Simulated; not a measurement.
# Structure of Ag

Ag, cubic, space group Fm3̄m (No. 225), with a = 4.105 Å. This is the relaxed structure, by r²SCAN.

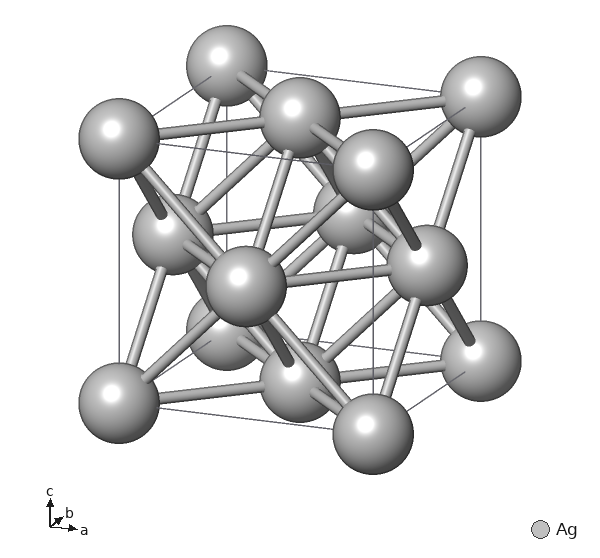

An atom on a face belongs half to this cell, one on an edge a quarter and one at a corner an eighth, since the neighbouring cells share it. That gives:

```
element        place  drawn  share of each  atoms
     Ag  at a corner      8            1/8      1
     Ag    on a face      6            1/2      3
```

So the cell holds 4 Ag.

Its volume is 69.17 Å³ and the atoms in it weigh 431.47 u, so the density is 431.47 × 1.6605 / 69.17 = 10.36 g/cm³.

Run time: 5 s on 8 threads of AMD EPYC 7R43 (Zen 3), shared host (cell relaxation, r2SCAN, Ag, 1 atom, k-mesh 16×16×16, cutoff 500 eV).
